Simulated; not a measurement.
# BaTe: Seebeck coefficient against doping

BaTe in the cubic space group Fm3̄m, a = 7.065 Å. The bands were computed in the unnamed code with PBE and spin–orbit coupling on 14 × 14 × 14 k-points. Transport follows from them with one relaxation time τ for all states and with bands that stay as they are when carriers are added.

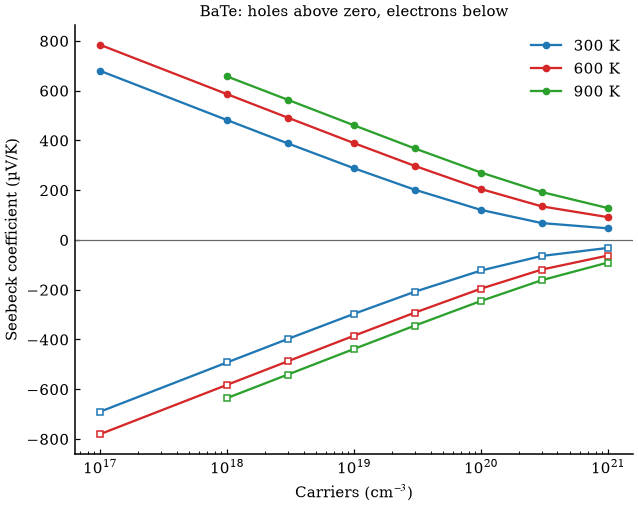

With 10²⁰ carriers per cm³ at 300 K, holes give 121 µV/K and electrons −123 µV/K. Between 10¹⁸ and 10¹⁹ cm⁻³ |S| of holes falls by 194 µV/K, close to (k_B/e) ln 10 = 198 µV/K, the step per tenfold doping when carriers are few enough for Boltzmann statistics. From 10²⁰ to 10²¹ cm⁻³ |S| of holes falls by only 74 µV/K; at the heavier doping the Fermi level lies 0.30 eV inside the band. At every doping shown |S| is larger at 900 K than at 300 K. Points at which carriers of both signs conduct are left out, since they hang on the gap, which PBE underestimates as a rule.

Measured cost of this study's runs, whether or not they are used above (BaTe, 2 atoms), all on 2 threads of Arm Neoverse V2, shared host:

| program | run | level | k-mesh | cutoff | dense mesh | runs | wall time |
| --- | --- | --- | --- | --- | --- | --- | --- |
| unnamed code | SCF | PBE | 4×4×4 | 420 eV | – | 1 | 0.64 s |
| unnamed code | cell relaxation | PBE | 8×8×8 | 420 eV | – | 4 | 3.4 to 7.8 s each |
| unnamed code | SCF, dense-mesh levels and bands, from a saved state | PBE | 8×8×8 | 420 eV | 16×16×16 | 1 | 7.5 s |
| unnamed code | SCF and states at listed k-points, from a saved state | PBE | 8×8×8 | 420 eV | – | 1 | 5.8 s |
| BoltzTraP2 | BoltzTraP2 interpolation and integration | PBE | – | – | 16×16×16 | 1 | 4.8 s |
| unnamed code | SCF and states at listed k-points | PBE | 6×6×6 | 420 eV | – | 6 | 1.6 to 2.7 s each |
| unnamed code | DFPT phonons | PBE | 8×8×8 | 420 eV | – | 1 | 48 s |
| unnamed code | SCF | PBE, spin-orbit | 8×8×8 | 420 eV | – | 1 | 10 s |
| unnamed code | SCF, dense-mesh levels and bands, from a saved state | PBE, spin-orbit | 8×8×8 | 420 eV | 14×14×14 | 1 | 70 s |
| unnamed code | SCF and states at listed k-points, from a saved state | PBE, spin-orbit | 8×8×8 | 420 eV | – | 1 | 87 s |
